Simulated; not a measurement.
**Run report: TaN, geometry relaxation (part 1 of 2)**

- system: TaN (slab, 6 atoms in the cell)
- method: DFT PBE+D3(BJ), scalar-relativistic, plane waves, PAW, PAW set soft_1, no spin polarisation

The structure derives from an entry of the Crystallography Open Database. The input holds or restrains some coordinates. Forces given for the steps count only the free coordinates.

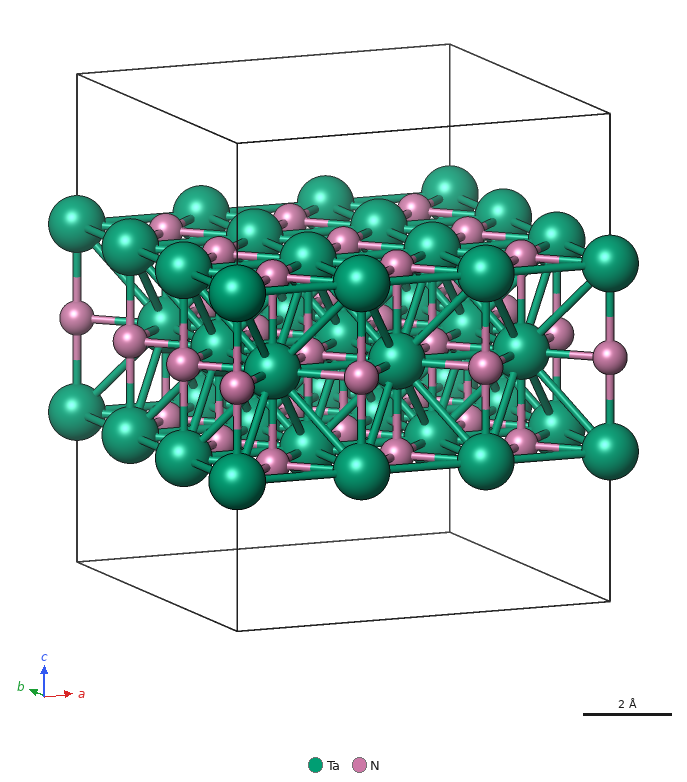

Figure 1. The input geometry (ball-and-stick view of the 3 × 3 repeat of the cell, with the vacuum cut short, seen slightly off an axis). An atom can appear more than once, as a periodic image. Near neighbours in the periodic cell (some may lie outside the picture): Ta has 5 N at 2.19 Å and 8 Ta at 3.10 Å; N has 5 Ta at 2.19 Å; Ta has 6 N at 2.19 Å and 12 Ta at 3.10 Å; N has 6 Ta at 2.19 Å.

### The input
```yaml
crystal:
  lattice:
    - [3.1000862557, 0.0, 0.0]
    - [0.0, 3.1000862557, 0.0]
    - [0.0, 0.0, 18.3841840274]
  atoms:
    - { symbol: Ta, position: [0.0, 0.0, 0.3807620719] }
    - { symbol: "N", position: [0.5, 0.5, 0.3807620719] }
    - { symbol: Ta, position: [0.5, 0.5, 0.5] }
    - { symbol: "N", position: [0.0, 0.0, 0.5] }
    - { symbol: Ta, position: [0.0, 0.0, 0.6192379281] }
    - { symbol: "N", position: [0.5, 0.5, 0.6192379281] }
basis:
  ecutwfc: 420
kpoints:
  mp_grid: { grid: [9, 9, 1] }
hamiltonian:
  xc: pbe
  pseudopotentials: { kind: paw, paw: { folder: soft_1 } }
  dispersion: d3bj
scf:
  occupations: { method: gaussian, width: 0.1 }
output:
  forces: true
  eigenvalues: true
  write_density: true
  write_potential: true
  elf: true
  volumetric_format: npy
relax:
  adjacent_minimum: "off"
  f_tol: 0.03
  max_steps: 50
  constraints: [{ sites: [0, 1] }]
efield:
  axis: 3
  dipole_correction: true
  ramp_width: 0.04
```

Hardware: 4 threads of Arm Neoverse V2, 24 GiB of memory available, shared host.

Run as:
```bash
dft run input.yaml --threads 4 --pin off --max-ram 12288MiB --backend cpu --events-out ev --progress --plain --runs-dir out
```

### Output
```
Engine: dft, aarch64-unknown-linux-gnu
Pseudopotentials: kind: paw
Pseudopotential: Ta, paw, valence charge 13, recommended cutoff 420 eV (normal), [file]
Pseudopotential: N, paw, valence charge 5, recommended cutoff 420 eV (normal), [file]
Functional definition: PBE
  parameter kappa = 0.804
  parameter beta = 0.06672455060314922
  exchange = pbe_x(kappa = kappa, mu = beta*pi^2/3)
  correlation = pbe_c(beta = beta)
Crystal: 6 atoms, lattice volume = 176.682 Å³
Basis set: ecut = 420 eV, 3501 PW (Γ), exchange–correlation on 48×48×250 points (8 copies of the dense FFT grid, shifted against one another)
Bands: 33, of which v1, the nominal top of the filled ones, is band 27 counted from 1 (26 counted from 0)
Symmetry: 8 space group operations
k-points: 15 of 81
Non-local potential: Ta, projectors of the file, l = 0: 3, l = 1: 2, l = 2: 2, l = 3: 1
Non-local potential: N, projectors of the file, l = 0: 2, l = 1: 2, l = 2: 1
PAW form: soft (Blöchl's): semilocal exchange-correlation on the pseudo side does not see the compensation charge
PAW one-centre angular grid: Ta, 590 points (default); XC on 64 Gauss nodes
PAW one-centre angular grid: N, 110 points (default); XC on 64 Gauss nodes
Initial density: superposition of atomic densities (neutral atoms: chi_scale 0, normalization atom)
Initial wavefunctions: pseudopotential atomic-orbital guess
Functional: x = pbe(κ = 0.804, μ = 0.2195149727645171), c = pbe(β = 0.06672455060314922)
SCF iter   1: F=—  HF=-30963.782517 eV  |F-HF|=—  |Δ(HF+E_count)|=         —  Δρ=1.02e-1  dr2=3.35e1  ethr=3.10e-3  p=0.000 e·Å  D=2.55e-14 V/Å  ΔV_dip=-0.00 eV  dr2_dipole=8.18e-8  V_vac-E_F(+/−)=5.86/5.86 eV  ⟨swp⟩=8.3  Hψ=2572  notcnv=0
efield: sawtooth ramp at fractional position 0.9800 (placed from the atoms, in the widest stretch of the axis that holds none; the zero of the levels goes with the place), width 0.0400; the density the first Hamiltonian is built on has a dipole p = 0.000 e·Å; the dipole correction subtracts the counter field D = 2.55e-14 V/Å, which shifts the + side's vacuum level by -0.00 eV against the − side's; the planar-averaged density in the ramp window peaks in size at 7.3e-7 e/Å³
preconditioner: auto → LDOS  [metal: Δε(μ)=0.050 eV  Ē_g=10.600 eV  σ=0.100 eV  W_gap=0.28  n_scr=32 (ndim 8)  ℏωp=15.3 eV  f_vac=0.532  D(μ)=3.87/eV (n_scr^D=10)  β→1.0]
SCF iter   2: F=—  HF=-30957.503323 eV  |F-HF|=—  |Δ(HF+E_count)|=    6.28e0  Δρ=5.23e-2  dr2=4.33e0  ethr=3.10e-3  p=0.000 e·Å  D=4.37e-7 V/Å  ΔV_dip=-0.00 eV  dr2_dipole=9.58e-6  V_vac-E_F(+/−)=3.74/3.74 eV  ⟨swp⟩=4.8  Hψ=1434  notcnv=0  defer=13
SCF iter   3: F=—  HF=-30956.831083 eV  |F-HF|=—  |Δ(HF+E_count)|=   6.72e-1  Δρ=1.62e-2  dr2=1.31e0  ethr=3.10e-3  p=-0.000 e·Å  D=-2.37e-5 V/Å  ΔV_dip=0.00 eV  dr2_dipole=2.09e-7  V_vac-E_F(+/−)=4.16/4.16 eV  ⟨swp⟩=4.2  Hψ=1247  notcnv=0  defer=12
SCF iter   4: F=—  HF=-30956.689531 eV  |F-HF|=—  |Δ(HF+E_count)|=   1.42e-1  Δρ=6.44e-3  dr2=8.13e-2  ethr=2.42e-3  p=-0.000 e·Å  D=-2.30e-5 V/Å  ΔV_dip=0.00 eV  dr2_dipole=2.69e-7  V_vac-E_F(+/−)=3.75/3.75 eV  ⟨swp⟩=2.5  Hψ=676  notcnv=0  defer=10
SCF iter   5: F=—  HF=-30956.681815 eV  |F-HF|=—  |Δ(HF+E_count)|=   7.72e-3  Δρ=1.76e-3  dr2=1.39e-2  ethr=1.51e-4  p=-0.000 e·Å  D=-1.19e-5 V/Å  ΔV_dip=0.00 eV  dr2_dipole=9.12e-8  V_vac-E_F(+/−)=3.67/3.67 eV  ⟨swp⟩=2.1  Hψ=806  notcnv=0  defer=10
SCF iter   6: F=—  HF=-30956.680632 eV  |F-HF|=—  |Δ(HF+E_count)|=   1.18e-3  Δρ=5.83e-4  dr2=8.11e-4  ethr=2.58e-5  p=-0.000 e·Å  D=-5.93e-6 V/Å  ΔV_dip=0.00 eV  dr2_dipole=1.69e-8  V_vac-E_F(+/−)=3.68/3.68 eV  ⟨swp⟩=2.1  Hψ=696  notcnv=0  defer=9
SCF iter   7: F=—  HF=-30956.680555 eV  |F-HF|=—  |Δ(HF+E_count)|=   7.72e-5  Δρ=1.40e-4  dr2=8.81e-5  ethr=1.50e-6  p=-0.000 e·Å  D=-3.03e-6 V/Å  ΔV_dip=0.00 eV  dr2_dipole=3.55e-9  V_vac-E_F(+/−)=3.68/3.68 eV  ⟨swp⟩=2.5  Hψ=873  notcnv=0  defer=9
SCF iter   8: F=-30956.680546 eV  HF=-30956.680548 eV  |F-HF|=2.04e-6  |Δ(HF+E_count)|=   6.81e-6  Δρ=4.25e-5  dr2=6.75e-6  ethr=4.17e-8  p=-0.000 e·Å  D=-7.88e-7 V/Å  ΔV_dip=0.00 eV  dr2_dipole=2.32e-10  V_vac-E_F(+/−)=3.67/3.67 eV  ⟨swp⟩=22.5  Hψ=6710  notcnv=0
SCF 1 converged in 8 iterations: F = -30956.680546 eV  dr2 = 6.75e-6
  greatest PAW one-centre occupation: 0.999 electrons in one spin orbital (limit 2), on the Ta atom at site 0 (counted from 0), in its partial waves of l = 0
relax step   1: F+E_penalty+E_count = -30956.68054644 eV  Δ(F+E_penalty+E_count) = +0.000e0 eV  max|allowed force component| = 1.708e0 eV/Å  Δτ_max = 0.0000 Å  (8 SCF iters, dr2 threshold 2.25e-5 eV, accepted)
Initial density: handed on by an earlier stage of this run
Initial wavefunctions: those handed on with the density
iter 1 solved again at ethr=6.69e-4 eV; its pass at ethr=3.10e-3 eV (dr2=3.61e-1 eV) is discarded
SCF iter   1: F=—  HF=-30956.978364 eV  |F-HF|=—  |Δ(HF+E_count)|=         —  Δρ=8.79e-3  dr2=4.15e-1  ethr=6.69e-4  p=-0.000 e·Å  D=-1.11e-6 V/Å  ΔV_dip=0.00 eV  dr2_dipole=6.24e-2  V_vac-E_F(+/−)=3.69/3.69 eV  ⟨swp⟩=1.9  Hψ=1925  notcnv=0  defer=12
efield: sawtooth ramp at fractional position 0.9800 (handed on by an earlier solve), width 0.0400; the density the first Hamiltonian is built on has a dipole p = -0.000 e·Å; the dipole correction subtracts the counter field D = -1.11e-6 V/Å, which shifts the + side's vacuum level by +0.00 eV against the − side's; the planar-averaged density in the ramp window peaks in size at 9.2e-6 e/Å³
eigensolver tolerance schedule calibrated: the retry pair's looser diagonalisation under-reported the residual by θ = 0.13 (0.20/decade); ethr = c·dr2/N_el runs at the constant in force after the calibration composes with the one it found (an armed cap, an earlier calibration), c = 2.6e-2
preconditioner: auto → LDOS  [metal: Δε(μ)=0.060 eV  Ē_g=8.905 eV  σ=0.100 eV  W_gap=0.31  n_scr=32 (ndim 8)  ℏωp=15.3 eV  f_vac=0.547  D(μ)=3.72/eV (n_scr^D=10)  β→1.0]
SCF iter   2: F=—  HF=-30956.943575 eV  |F-HF|=—  |Δ(HF+E_count)|=   3.48e-2  Δρ=3.68e-3  dr2=2.26e-2  ethr=2.02e-4  p=0.017 e·Å  D=1.72e-2 V/Å  ΔV_dip=-0.32 eV  dr2_dipole=9.53e-5  V_vac-E_F(+/−)=3.43/3.75 eV  ⟨swp⟩=3.0  Hψ=850  notcnv=0  defer=12
SCF iter   3: F=—  HF=-30956.940779 eV  |F-HF|=—  |Δ(HF+E_count)|=   2.80e-3  Δρ=1.55e-3  dr2=4.64e-3  ethr=1.10e-5  p=0.021 e·Å  D=2.12e-2 V/Å  ΔV_dip=-0.39 eV  dr2_dipole=5.28e-5  V_vac-E_F(+/−)=3.37/3.76 eV  ⟨swp⟩=3.1  Hψ=1061  notcnv=0  defer=13
SCF iter   4: F=—  HF=-30956.939919 eV  |F-HF|=—  |Δ(HF+E_count)|=   8.61e-4  Δρ=4.83e-4  dr2=5.65e-4  ethr=2.25e-6  p=0.023 e·Å  D=2.38e-2 V/Å  ΔV_dip=-0.44 eV  dr2_dipole=5.33e-6  V_vac-E_F(+/−)=3.34/3.78 eV  ⟨swp⟩=2.0  Hψ=719  notcnv=0  defer=13
SCF iter   5: F=—  HF=-30956.939819 eV  |F-HF|=—  |Δ(HF+E_count)|=   9.94e-5  Δρ=1.56e-4  dr2=6.64e-5  ethr=4.85e-8  p=0.025 e·Å  D=2.56e-2 V/Å  ΔV_dip=-0.47 eV  dr2_dipole=5.17e-6  V_vac-E_F(+/−)=3.32/3.80 eV  ⟨swp⟩=22.0  Hψ=6447  notcnv=0
SCF iter   6: F=-30956.939810 eV  HF=-30956.939815 eV  |F-HF|=5.10e-6  |Δ(HF+E_count)|=   4.20e-6  Δρ=4.87e-5  dr2=7.00e-6  ethr=3.22e-8  p=0.026 e·Å  D=2.68e-2 V/Å  ΔV_dip=-0.49 eV  dr2_dipole=1.53e-6  V_vac-E_F(+/−)=3.31/3.80 eV  ⟨swp⟩=18.4  Hψ=5980  notcnv=0
SCF 2 converged in 6 iterations: F = -30956.939810 eV  dr2 = 7.00e-6
relax step   2: F+E_penalty+E_count = -30956.93980996 eV  Δ(F+E_penalty+E_count) = -2.593e-1 eV  max|allowed force component| = 5.868e-1 eV/Å  Δτ_max = 0.1351 Å  (6 SCF iters, dr2 threshold 1.00e-4 eV, accepted)
SCF iter   1: F=—  HF=-30956.976245 eV  |F-HF|=—  |Δ(HF+E_count)|=         —  Δρ=4.48e-3  dr2=9.05e-2  ethr=1.95e-3  p=0.026 e·Å  D=2.68e-2 V/Å  ΔV_dip=-0.49 eV  dr2_dipole=3.17e-2  V_vac-E_F(+/−)=3.37/3.86 eV  ⟨swp⟩=4.1  Hψ=1053  notcnv=0  defer=12
efield: sawtooth ramp at fractional position 0.9800 (handed on by an earlier solve), width 0.0400; the density the first Hamiltonian is built on has a dipole p = 0.026 e·Å; the dipole correction subtracts the counter field D = 2.68e-2 V/Å, which shifts the + side's vacuum level by -0.49 eV against the − side's; the planar-averaged density in the ramp window peaks in size at 9.0e-6 e/Å³
preconditioner: auto → LDOS  [metal: Δε(μ)=0.071 eV  Ē_g=8.882 eV  σ=0.100 eV  W_gap=0.37  n_scr=32 (ndim 8)  ℏωp=15.3 eV  f_vac=0.548  D(μ)=3.63/eV (n_scr^D=10)  β→1.0]
SCF iter   2: F=—  HF=-30956.966816 eV  |F-HF|=—  |Δ(HF+E_count)|=   9.43e-3  Δρ=2.53e-3  dr2=1.27e-2  ethr=1.68e-4  p=0.023 e·Å  D=2.36e-2 V/Å  ΔV_dip=-0.43 eV  dr2_dipole=5.28e-5  V_vac-E_F(+/−)=3.42/3.86 eV  ⟨swp⟩=2.0  Hψ=857  notcnv=0  defer=13
SCF iter   3: F=—  HF=-30956.964441 eV  |F-HF|=—  |Δ(HF+E_count)|=   2.37e-3  Δρ=8.16e-4  dr2=2.18e-3  ethr=2.35e-5  p=0.026 e·Å  D=2.70e-2 V/Å  ΔV_dip=-0.50 eV  dr2_dipole=5.85e-4  V_vac-E_F(+/−)=3.38/3.87 eV  ⟨swp⟩=2.7  Hψ=770  notcnv=0  defer=13
SCF iter   4: F=—  HF=-30956.964216 eV  |F-HF|=—  |Δ(HF+E_count)|=   2.25e-4  Δρ=3.52e-4  dr2=3.27e-4  ethr=4.04e-6  p=0.026 e·Å  D=2.69e-2 V/Å  ΔV_dip=-0.49 eV  dr2_dipole=5.39e-5  V_vac-E_F(+/−)=3.38/3.88 eV  ⟨swp⟩=2.1  Hψ=684  notcnv=0  defer=13
SCF iter   5: F=-30956.964145 eV  HF=-30956.964157 eV  |F-HF|=1.22e-5  |Δ(HF+E_count)|=   5.94e-5  Δρ=8.42e-5  dr2=1.89e-5  ethr=3.99e-8  p=0.026 e·Å  D=2.71e-2 V/Å  ΔV_dip=-0.50 eV  dr2_dipole=8.88e-7  V_vac-E_F(+/−)=3.39/3.89 eV  ⟨swp⟩=22.1  Hψ=6107  notcnv=0
SCF 3 converged in 5 iterations: F = -30956.964145 eV  dr2 = 1.89e-5
relax step   3: F+E_penalty+E_count = -30956.96414473 eV  Δ(F+E_penalty+E_count) = -2.433e-2 eV  max|allowed force component| = 2.755e-1 eV/Å  Δτ_max = 0.0747 Å  (5 SCF iters, dr2 threshold 2.15e-5 eV, accepted)
SCF iter   1: F=—  HF=-30956.968445 eV  |F-HF|=—  |Δ(HF+E_count)|=         —  Δρ=1.65e-3  dr2=3.21e-2  ethr=1.38e-4  p=0.026 e·Å  D=2.71e-2 V/Å  ΔV_dip=-0.50 eV  dr2_dipole=8.01e-3  V_vac-E_F(+/−)=3.37/3.87 eV  ⟨swp⟩=2.0  Hψ=993  notcnv=0  defer=10
efield: sawtooth ramp at fractional position 0.9800 (handed on by an earlier solve), width 0.0400; the density the first Hamiltonian is built on has a dipole p = 0.026 e·Å; the dipole correction subtracts the counter field D = 2.71e-2 V/Å, which shifts the + side's vacuum level by -0.50 eV against the − side's; the planar-averaged density in the ramp window peaks in size at 9.8e-6 e/Å³
preconditioner: auto → LDOS  [metal: Δε(μ)=0.094 eV  Ē_g=8.874 eV  σ=0.100 eV  W_gap=0.47  n_scr=32 (ndim 8)  ℏωp=15.3 eV  f_vac=0.547  D(μ)=4.16/eV (n_scr^D=24)  β→1.0]
SCF iter   2: F=—  HF=-30956.966818 eV  |F-HF|=—  |Δ(HF+E_count)|=   1.63e-3  Δρ=5.61e-4  dr2=1.06e-3  ethr=5.95e-5  p=0.026 e·Å  D=2.63e-2 V/Å  ΔV_dip=-0.48 eV  dr2_dipole=1.95e-4  V_vac-E_F(+/−)=3.40/3.89 eV  ⟨swp⟩=1.8  Hψ=681  notcnv=0  defer=9
SCF iter   3: F=—  HF=-30956.966589 eV  |F-HF|=—  |Δ(HF+E_count)|=   2.29e-4  Δρ=3.33e-4  dr2=7.80e-4  ethr=1.97e-6  p=0.027 e·Å  D=2.72e-2 V/Å  ΔV_dip=-0.50 eV  dr2_dipole=1.73e-5  V_vac-E_F(+/−)=3.39/3.89 eV  ⟨swp⟩=3.0  Hψ=1013  notcnv=0  defer=9
SCF iter   4: F=—  HF=-30956.966463 eV  |F-HF|=—  |Δ(HF+E_count)|=   1.26e-4  Δρ=5.51e-5  dr2=1.74e-5  ethr=1.44e-6  p=0.026 e·Å  D=2.66e-2 V/Å  ΔV_dip=-0.49 eV  dr2_dipole=3.11e-6  V_vac-E_F(+/−)=3.39/3.88 eV  ⟨swp⟩=2.0  Hψ=765  notcnv=0  defer=9
SCF iter   5: F=-30956.966463 eV  HF=-30956.966464 eV  |F-HF|=5.67e-7  |Δ(HF+E_count)|=   9.59e-7  Δρ=1.68e-5  dr2=1.05e-6  ethr=1.66e-8  p=0.026 e·Å  D=2.65e-2 V/Å  ΔV_dip=-0.49 eV  dr2_dipole=2.17e-10  V_vac-E_F(+/−)=3.40/3.88 eV  ⟨swp⟩=20.6  Hψ=5621  notcnv=0
SCF 4 converged in 5 iterations: F = -30956.966463 eV  dr2 = 1.05e-6
relax step   4: F+E_penalty+E_count = -30956.96646326 eV  Δ(F+E_penalty+E_count) = -2.319e-3 eV  max|allowed force component| = 9.939e-2 eV/Å  Δτ_max = 0.0210 Å  (5 SCF iters, dr2 threshold 8.96e-6 eV, accepted)
SCF iter   1: F=—  HF=-30956.967209 eV  |F-HF|=—  |Δ(HF+E_count)|=         —  Δρ=4.94e-4  dr2=2.50e-3  ethr=6.61e-5  p=0.026 e·Å  D=2.65e-2 V/Å  ΔV_dip=-0.49 eV  dr2_dipole=3.98e-4  V_vac-E_F(+/−)=3.40/3.88 eV  ⟨swp⟩=1.1  Hψ=737  notcnv=0
efield: sawtooth ramp at fractional position 0.9800 (handed on by an earlier solve), width 0.0400; the density the first Hamiltonian is built on has a dipole p = 0.026 e·Å; the dipole correction subtracts the counter field D = 2.65e-2 V/Å, which shifts the + side's vacuum level by -0.49 eV against the − side's; the planar-averaged density in the ramp window peaks in size at 9.2e-6 e/Å³
preconditioner: auto → LDOS  [metal: Δε(μ)=0.091 eV  Ē_g=8.887 eV  σ=0.100 eV  W_gap=0.41  n_scr=32 (ndim 8)  ℏωp=15.3 eV  f_vac=0.548  D(μ)=3.85/eV (n_scr^D=10)  β→1.0]
SCF iter   2: F=—  HF=-30956.967045 eV  |F-HF|=—  |Δ(HF+E_count)|=   1.64e-4  Δρ=2.61e-4  dr2=2.18e-4  ethr=4.63e-6  p=0.026 e·Å  D=2.71e-2 V/Å  ΔV_dip=-0.50 eV  dr2_dipole=1.73e-5  V_vac-E_F(+/−)=3.38/3.88 eV  ⟨swp⟩=2.0  Hψ=793  notcnv=0
SCF iter   3: F=—  HF=-30956.966933 eV  |F-HF|=—  |Δ(HF+E_count)|=   1.12e-4  Δρ=9.44e-5  dr2=6.58e-5  ethr=4.04e-7  p=0.026 e·Å  D=2.67e-2 V/Å  ΔV_dip=-0.49 eV  dr2_dipole=3.44e-6  V_vac-E_F(+/−)=3.39/3.88 eV  ⟨swp⟩=3.0  Hψ=930  notcnv=0
SCF iter   4: F=—  HF=-30956.966925 eV  |F-HF|=—  |Δ(HF+E_count)|=   7.72e-6  Δρ=3.18e-5  dr2=9.72e-6  ethr=1.22e-7  p=0.026 e·Å  D=2.68e-2 V/Å  ΔV_dip=-0.49 eV  dr2_dipole=1.14e-6  V_vac-E_F(+/−)=3.39/3.88 eV  ⟨swp⟩=2.5  Hψ=762  notcnv=0
SCF iter   5: F=-30956.966924 eV  HF=-30956.966924 eV  |F-HF|=4.39e-7  |Δ(HF+E_count)|=   8.84e-7  Δρ=6.82e-6  dr2=4.38e-7  ethr=2.38e-9  p=0.026 e·Å  D=2.69e-2 V/Å  ΔV_dip=-0.49 eV  dr2_dipole=3.37e-8  V_vac-E_F(+/−)=3.39/3.88 eV  ⟨swp⟩=17.1  Hψ=5183  notcnv=0
SCF 5 converged in 5 iterations: F = -30956.966924 eV  dr2 = 4.38e-7
relax step   5: F+E_penalty+E_count = -30956.96692396 eV  Δ(F+E_penalty+E_count) = -4.607e-4 eV  max|allowed force component| = 1.310e-2 eV/Å  Δτ_max = 0.0052 Å  (5 SCF iters, dr2 threshold 1.29e-6 eV, accepted)
iter 1 solved again at ethr=1.10e-9 eV; its pass at ethr=3.10e-3 eV (dr2=5.94e-7 eV) is discarded
SCF iter   1: F=—  HF=-30956.966958 eV  |F-HF|=—  |Δ(HF+E_count)|=         —  Δρ=7.91e-6  dr2=5.87e-7  ethr=1.10e-9  p=0.026 e·Å  D=2.69e-2 V/Å  ΔV_dip=-0.49 eV  dr2_dipole=7.83e-8  V_vac-E_F(+/−)=3.39/3.88 eV  ⟨swp⟩=1.0  Hψ=1350  notcnv=0
efield: sawtooth ramp at fractional position 0.9800 (handed on by an earlier solve), width 0.0400; the density the first Hamiltonian is built on has a dipole p = 0.026 e·Å; the dipole correction subtracts the counter field D = 2.69e-2 V/Å, which shifts the + side's vacuum level by -0.49 eV against the − side's; the planar-averaged density in the ramp window peaks in size at 9.3e-6 e/Å³
preconditioner: auto → LDOS  [metal: Δε(μ)=0.092 eV  Ē_g=8.885 eV  σ=0.100 eV  W_gap=0.43  n_scr=32 (ndim 8)  ℏωp=15.3 eV  f_vac=0.547  D(μ)=3.89/eV (n_scr^D=10)  β→1.0]
SCF iter   2: F=-30956.966924 eV  HF=-30956.966924 eV  |F-HF|=4.94e-8  |Δ(HF+E_count)|=   3.37e-5  Δρ=5.61e-6  dr2=6.89e-8  ethr=1.85e-10  p=0.026 e·Å  D=2.69e-2 V/Å  ΔV_dip=-0.50 eV  dr2_dipole=2.59e-9  V_vac-E_F(+/−)=3.39/3.88 eV  ⟨swp⟩=11.1  Hψ=4731  notcnv=0
SCF 6 converged in 2 iterations: F = -30956.966924 eV  dr2 = 6.89e-8
relax step   6: F+E_penalty+E_count = -30956.96692431 eV  Δ(F+E_penalty+E_count) = -3.527e-7 eV  max|allowed force component| = 1.334e-2 eV/Å  Δτ_max = 0.0000 Å  (2 SCF iters, accepted)
```

Timing: the PBE+D3(BJ) relaxation behind this (6 atoms in its input) took 15 s of wall time on 4 threads of Arm Neoverse V2. The machine was shared with other jobs. The program was a development build.
